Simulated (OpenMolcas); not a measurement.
# C2H4O (oxirane) at B98/def2-TZVP (Cholesky decomposition)

Aim: the vertical singlet–triplet gap of C2H4O (oxirane) at B98/def2-TZVP (Cholesky decomposition), from 2 runs. 

Program for the calculation: OpenMolcas 26.06.

**The experiment to reproduce.**

From NIST CCCBDB, for the gas: dipole moment 1.89 D.

The results are compared with them further down.

**1. The system as given**

The species is C2H4O (7 atoms), meant as a singlet with charge 0. As SMILES, `C1CO1`. The shape is that of a PBE0-D4/def2-TZVP optimisation.

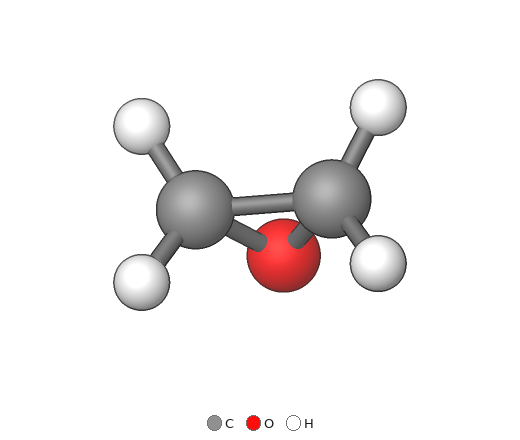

The structure, seen from a chosen angle (carbon grey, oxygen red, hydrogen white).

**2. A single-point energy at B98/def2-TZVP (Cholesky decomposition)**

Contents of job.inp:

```
>>> EXPORT MOLCAS_PRINT=2

&GATEWAY
 BasLib=$CurrDir
 Coord
 7
 angstrom
 C       -0.604500      -0.272900      -0.303700
 C        0.650000       0.164200       0.297000
 O       -0.339900       1.100600      -0.086300
 H       -0.619200      -0.584700      -1.344900
 H       -1.378400      -0.703100       0.326900
 H        0.797000       0.054800       1.368500
 H        1.556200       0.173200      -0.303300
 Basis=def2-TZVP
 Group=NoSym

&SEWARD
 Medium

&SCF
 KSDFT=HYB_GGA_XC_SB98_2C
 PrOrbitals=1 1
```

The basis set def2-TZVP is read from a file made from the Basis Set Exchange's data (not shown).

Started as:

```console
$ export MOLCAS_MEM=1860
$ pymolcas job.inp > job.log
```

Standard output:

```text
--- Start Module: gateway ---

                                              &GATEWAY

                       available to each process: 1.9 GB of memory, 1 thread

 Basis Set     1 Label: C.DEF2-TZVP
 Basis set is read from library:.
 basistype.tbl is not found

 Basis Set     2 Label: O.DEF2-TZVP
 Basis set is read from library:.
 basistype.tbl is not found

 Basis Set     3 Label: H.DEF2-TZVP
 Basis set is read from library:.
 basistype.tbl is not found

++    Symmetry information:
      ---------------------

                    Character Table for C1

                             E
                    a        1  x, y, xy, Rz, z, xz, Ry, yz, Rx, I
--

++    Basis set information:
      ----------------------

      Basis set label: C.DEF2-TZVP.........

      Electronic valence basis set:
      ------------------
      Associated Effective Charge   6.000000 au
      Associated Actual Charge      6.000000 au
      Nuclear Model: Point charge

      Shell  nPrim  nBasis  Cartesian Spherical Contaminant
         s      11       5        X
         p       6       3        X
         d       2       2                 X
         f       1       1                 X

      Basis set label: O.DEF2-TZVP.........

      Electronic valence basis set:
      ------------------
      Associated Effective Charge   8.000000 au
      Associated Actual Charge      8.000000 au
      Nuclear Model: Point charge

      Shell  nPrim  nBasis  Cartesian Spherical Contaminant
         s      11       5        X
         p       6       3        X
         d       2       2                 X
         f       1       1                 X

      Basis set label: H.DEF2-TZVP.........

      Electronic valence basis set:
      ------------------
      Associated Effective Charge   1.000000 au
      Associated Actual Charge      1.000000 au
      Nuclear Model: Point charge

      Shell  nPrim  nBasis  Cartesian Spherical Contaminant
         s       5       3        X
         p       1       1        X
--

++    Molecular structure info:
      -------------------------

                    ************************************************
                    **** Cartesian Coordinates / bohr, angstrom ****
                    ************************************************

     Center  Label                x              y              z                     x              y              z
        1      C1              -1.142339      -0.515706      -0.573910             -0.604500      -0.272900      -0.303700
        2      C2               1.228322       0.310293       0.561249              0.650000       0.164200       0.297000
        3      O3              -0.642318       2.079833      -0.163083             -0.339900       1.100600      -0.086300
        4      H4              -1.170118      -1.104923      -2.541493             -0.619200      -0.584700      -1.344900
        5      H5              -2.604798      -1.328666       0.617751             -1.378400      -0.703100       0.326900
        6      H6               1.506112       0.103557       2.586090              0.797000       0.054800       1.368500
        7      H7               2.940792       0.327301      -0.573154              1.556200       0.173200      -0.303300

                    ***************************************
                    *    InterNuclear Distances / bohr    *
                    ***************************************

               1 C1            2 C2            3 O3            4 H4            5 H5            6 H6
    1 C1       0.000000
    2 C2       2.755158        0.000000
    3 O3       2.674999        2.674924        0.000000
    4 H4       2.054101        4.169215        4.009747        0.000000
    5 H5       2.054202        4.169196        4.009850        3.476951        0.000000
    6 H6       4.169338        2.054237        4.009909        5.908869        4.777573        0.000000
    7 H7       4.169247        2.054194        4.009763        4.777573        5.908812        3.476951

               7 H7
    7 H7       0.000000

                    *******************************************
                    *    InterNuclear Distances / angstrom    *
                    *******************************************

               1 C1            2 C2            3 O3            4 H4            5 H5            6 H6
    1 C1       0.000000
    2 C2       1.457967        0.000000
    3 O3       1.415549        1.415509        0.000000
    4 H4       1.086983        2.206254        2.121867        0.000000
    5 H5       1.087037        2.206243        2.121921        1.839923        0.000000
    6 H6       2.206319        1.087055        2.121952        3.126839        2.528183        0.000000
    7 H7       2.206271        1.087032        2.121875        2.528183        3.126808        1.839923

               7 H7
    7 H7       0.000000

                    **************************************
                    *    Valence Bond Angles / degree    *
                    **************************************
                          Atom centers                 Phi
                      2 C2       1 C1       3 O3        59.00
                      2 C2       1 C1       4 H4       119.49
                      2 C2       1 C1       5 H5       119.49
                      3 O3       1 C1       4 H4       115.34
                      3 O3       1 C1       5 H5       115.34
                      4 H4       1 C1       5 H5       115.63
                      1 C1       2 C2       3 O3        59.00
                      1 C1       2 C2       6 H6       119.49
                      1 C1       2 C2       7 H7       119.49
                      3 O3       2 C2       6 H6       115.34
                      3 O3       2 C2       7 H7       115.34
                      6 H6       2 C2       7 H7       115.62
                      1 C1       3 O3       2 C2        61.99

           ***************************************************************
           *              Valence Dihedral Angles / degree               *
           ***************************************************************
                    Atom centers                       Phi1     Phi2     Theta
           3 O3       1 C1       2 C2       6 H6         59.00   119.49   103.53
           3 O3       1 C1       2 C2       7 H7         59.00   119.49  -103.52
           4 H4       1 C1       2 C2       6 H6        119.49   119.49  -152.95
           4 H4       1 C1       2 C2       7 H7        119.49   119.49    -0.00
           5 H5       1 C1       2 C2       6 H6        119.49   119.49     0.00
           5 H5       1 C1       2 C2       7 H7        119.49   119.49   152.95
           3 O3       2 C2       1 C1       4 H4         59.00   119.49   103.52
           3 O3       2 C2       1 C1       5 H5         59.00   119.49  -103.52
           2 C2       3 O3       1 C1       4 H4         61.99   115.34  -110.55
           2 C2       3 O3       1 C1       5 H5         61.99   115.34   110.54
           1 C1       3 O3       2 C2       6 H6         61.99   115.34  -110.54
           1 C1       3 O3       2 C2       7 H7         61.99   115.34   110.54
--

            Nuclear Potential Energy             75.70739808 au

--- Stop Module: gateway /rc=_RC_ALL_IS_WELL_ ---

--- Start Module: seward ---

                                              &SEWARD

                       available to each process: 1.9 GB of memory, 1 thread

               SEWARD will generate:
                  Multipole Moment integrals up to order  2
                  Kinetic Energy integrals
                  Nuclear Attraction integrals (point charge)
                  One-Electron Hamiltonian integrals
                  Velocity integrals
                  Orbital angular momentum around ( -0.1945   0.6538  -0.0607 )
                  Velocity quadrupole around ( -0.1945   0.6538  -0.0607 )
                  Cholesky decomposed two-electron repulsion integrals
                   - CD Threshold:   1.00E-06

                   Integrals are discarded if absolute value <: 1.00E-40
                   Integral cutoff threshold is set to       <: 1.00E-40

            Nuclear Potential Energy             75.70739808 au

      Basis set specifications :
      Symmetry species         a
      Basis functions          117

--- Stop Module: seward /rc=_RC_ALL_IS_WELL_ ---
--- Module seward spent 5 seconds ---

--- Start Module: scf ---

                                                &SCF

                       available to each process: 1.9 GB of memory, 1 thread

++    Input section:
      --------------

      Header of the integral files:

      Cartesian coordinates in angstrom:
      -----------------------------------------------------
      No.  Label        X            Y            Z
      -----------------------------------------------------
       1   C1        -0.60450000  -0.27290000  -0.30370000
       2   C2         0.65000000   0.16420000   0.29700000
       3   O3        -0.33990000   1.10060000  -0.08630000
       4   H4        -0.61920000  -0.58470000  -1.34490000
       5   H5        -1.37840000  -0.70310000   0.32690000
       6   H6         0.79700000   0.05480000   1.36850000
       7   H7         1.55620000   0.17320000  -0.30330000
      -----------------------------------------------------
      Nuclear repulsion energy =   75.70739808
--

++    Orbital specifications:
      -----------------------

      Symmetry species               1
                                     a
      Frozen orbitals                0
      Occupied orbitals             12
      Secondary orbitals           105
      Deleted orbitals               0
      Total number of orbitals     117
      Number of basis functions    117
--

      Molecular charge                           0.000

      Numerical integration parameters
      --------------------------------
      Radial quadrature type:                         MHL
      Size of radial grid:                            75
      Lebedev angular grid:                           29
      Angular grid pruned with the crowding factor:  3.00E+00
                                 and fading factor:  6.00E+00
      Screening threshold for integral computation:   1.00E-11
      Radial quadrature accuracy:                     1.00E-25
      Maximum batch size:                             128
      AO values are stored on disk
      The same grid will be used for all iterations.

      DFT functional specifications
      -----------------------------
      Using Libxc version: 6.2.2
      Please cite the following reference:
      S. Lehtola, C. Steigemann, M. J.T. Oliveira, and M. A.L. Marques.,  SoftwareX 7, 1–5 (2018) doi:10.1016/j.softx.2017.11.002

      * SB98 (2c)

++    Optimization specifications:
      ----------------------------

      SCF Algorithm: LK-Cholesky
      LK screening threshold:                     4.50E-02
      Local-Exchange (LK) algorithm.
       - the density matrix is decomposed
      The actual AO density is used
      Number of density matrices in core                 5
      Maximum number of NDDO SCF iterations            400
      Maximum number of HF SCF iterations              400
      Threshold for SCF energy change             1.00E-09
      Threshold for density matrix                1.00E-04
      Threshold for Fock matrix                   1.50E-04
      Threshold for linear dependence             1.00E-09
      Threshold at which DIIS is turned on        1.50E-01
      Maximum depth in the DIIS procedure                5
      Maximum depth in the BFGS Hessian update          30
      Threshold at which QNR/C2DIIS is turned on  7.50E-02
      Threshold for Norm(delta) (QNR/C2DIIS)      1.00E-03
      All orbitals punched on: SCFORB
--

      Input vectors read from INPORB
      Orbital file label: *Guess orbitals

++ Convergence information
                                   [...]      iterations: Energy and convergence statistics

Iter     Tot. [...]      One-elec.       Two-elec.     Energy      Max Dij or  Max Fij      DNorm      TNorm      AccCon     Time
         Energy          Energy          Energy        Change      Delta Norm                                                in Sec.
   1  -153.326820484  -370.634646559   141.600427995   0.00E+00    4.00E-01*   1.55E-01*    4.18E+00   1.45E+02   None         1.
   2  -153.170828467  -376.971186513   148.092959966   1.56E-01*   1.08E-01*   9.74E-02*    4.57E+00   1.49E+02   EDIIS        1.
   3  -153.763150045  -375.961001019   146.490452894  -5.92E-01*   1.17E-01*   4.79E-02*    4.36E+00   1.48E+02   c2DIIS       1.
   4  -153.761168231  -372.565146447   143.096580136   1.98E-03*   9.61E-03*   2.69E-02*    4.34E+00   1.46E+02   c2DIIS       1.
   5  -153.791575733  -374.726713928   145.227740114  -3.04E-02*   1.33E-02*   3.33E-03*    4.35E+00   1.47E+02   QNRc2DIIS    1.
   6  -153.791498923  -374.445527986   144.946630983   7.68E-05*   7.43E-03*   5.10E-03*    4.35E+00   1.47E+02   QNRc2DIIS    1.
   7  -153.791683976  -374.597064656   145.097982600  -1.85E-04*   1.44E-03*   6.30E-04*    4.35E+00   1.47E+02   QNRc2DIIS    1.
   8  -153.791690268  -374.607766466   145.108678118  -6.29E-06*   2.55E-04    9.86E-05     4.35E+00   1.47E+02   QNRc2DIIS    1.
   9  -153.791690479  -374.604482147   145.105393588  -2.11E-07*   3.53E-05    1.40E-05     4.35E+00   1.47E+02   QNRc2DIIS    1.
  10  -153.791690482  -374.604594111   145.105505550  -2.87E-09*   6.61E-06    1.84E-06     4.35E+00   1.47E+02   QNRc2DIIS    1.
  11  -153.791690482  -374.604627978   145.105539416  -9.13E-11    1.21E-06    5.65E-07     4.35E+00   1.47E+02   QNRc2DIIS    1.

       Convergence after  11 Iterations
--

 *****************************************************************************************************************************
 *                                             SCF/KS-DFT Program, Final results                                             *
 *                                                       Final Results                                                       *
 *****************************************************************************************************************************

::    Total KS-DFT energy                            -153.7916904820
      One-electron energy                            -374.6046279781
      Two-electron energy                             145.1055394162
      Nuclear repulsion energy                         75.7073980799
      Kinetic energy (interpolated)                   153.1454563190
      Virial theorem                                    1.0042197410
      Total spin, S(S+1)                                0.0000000000
      Total spin, S                                     0.0000000000
      Max non-diagonal density matrix element           0.0000006818
      Max non-diagonal Fock matrix element              0.0000001453

      All orbitals with orbital energies smaller than  E(LUMO)+0.5 are printed

++    Molecular orbitals:
      -------------------

      Title: RKS-DFT orbitals

      Molecular orbitals for symmetry species 1: a

          Orbital            1         2         3         4         5         6         7         8         9        10
          Energy          -19.1714  -10.2478  -10.2475   -1.0963   -0.6874   -0.6449   -0.5241   -0.4936   -0.4087   -0.3920
          Occ. No.          2.0000    2.0000    2.0000    2.0000    2.0000    2.0000    2.0000    2.0000    2.0000    2.0000

          Orbital           11        12        13        14        15        16        17        18        19        20
          Energy           -0.3248   -0.2835    0.0614    0.0784    0.0790    0.0962    0.1056    0.1516    0.1865    0.2105
          Occ. No.          2.0000    2.0000    0.0000    0.0000    0.0000    0.0000    0.0000    0.0000    0.0000    0.0000

          Orbital           21        22        23        24        25        26        27        28        29        30
          Energy            0.2658    0.2701    0.2908    0.3338    0.3953    0.3968    0.3974    0.4314    0.4431    0.4574
          Occ. No.          0.0000    0.0000    0.0000    0.0000    0.0000    0.0000    0.0000    0.0000    0.0000    0.0000

          Orbital           31        32        33
          Energy            0.4879    0.5149    0.5154
          Occ. No.          0.0000    0.0000    0.0000

--

++    Molecular charges:
      ------------------

      Mulliken charges per centre and basis function type
      ---------------------------------------------------

                C1      C2      O3      H4      H5      H6      H7
      1s       3.2310  3.2310  3.8665  0.8716  0.8716  0.8716  0.8716
      2px      0.9720  0.8286  1.4051  0.0040  0.0090  0.0033  0.0103
      2pz      1.0164  1.0007  1.7476  0.0125  0.0067  0.0130  0.0062
      2py      0.6994  0.8585  1.2932  0.0039  0.0047  0.0041  0.0040
      3d2+     0.0218  0.0305  0.0137  0.0000  0.0000  0.0000  0.0000
      3d1+     0.0084  0.0198  0.0034  0.0000  0.0000  0.0000  0.0000
      3d0      0.0115  0.0160  0.0061  0.0000  0.0000  0.0000  0.0000
      3d1-     0.0357  0.0204  0.0079  0.0000  0.0000  0.0000  0.0000
      3d2-     0.0289  0.0196  0.0137  0.0000  0.0000  0.0000  0.0000
      4f3+     0.0024  0.0022  0.0005  0.0000  0.0000  0.0000  0.0000
      4f2+     0.0021  0.0013  0.0002  0.0000  0.0000  0.0000  0.0000
      4f1+     0.0008  0.0015  0.0002  0.0000  0.0000  0.0000  0.0000
      4f0      0.0015  0.0015  0.0003  0.0000  0.0000  0.0000  0.0000
      4f1-     0.0012  0.0008  0.0004  0.0000  0.0000  0.0000  0.0000
      4f2-     0.0010  0.0018  0.0002  0.0000  0.0000  0.0000  0.0000
      4f3-     0.0022  0.0021  0.0005  0.0000  0.0000  0.0000  0.0000
      Total    6.0362  6.0362  8.3595  0.8920  0.8920  0.8920  0.8920

      N-E     -0.0362 -0.0362 -0.3595  0.1080  0.1080  0.1080  0.1080

      Total electronic charge=   24.000000

      Total            charge=   -0.000000
--

++    Molecular properties:
      ---------------------

      Charge (e):
                      =   -0.0000
      Dipole Moment (debye):
      Origin of the operator (angstrom)=   -0.1029    0.3460   -0.0321
                   X=  5.5924E-01               Y= -1.7811E+00               Z=  1.2788E-01           Total=  1.8712E+00
      Quadrupole Moment (debye*angstrom):
      Origin of the operator (angstrom)=   -0.1029    0.3460   -0.0321
                  XX= -1.7047E+01              XY=  1.1079E+00              XZ=  2.1512E-01              YY= -2.0156E+01
                  YZ=  3.0430E-01              ZZ= -1.7229E+01
      In traceless form (debye*angstrom)
                  XX=  1.6451E+00              XY=  1.6618E+00              XZ=  3.2269E-01              YY= -3.0182E+00
                  YZ=  4.5645E-01              ZZ=  1.3731E+00
--

--- Stop Module: scf /rc=_RC_ALL_IS_WELL_ ---
--- Module scf spent 10 seconds ---

.##################.
.# Happy landing! #.
.##################.

    Timing: Wall=16.54 User=15.37 System=1.15
```

Wall time 17 s (1 thread of Arm Neoverse V1, shared host); peak memory 0.093 GiB.

(Part 1 of 2 ends here.)
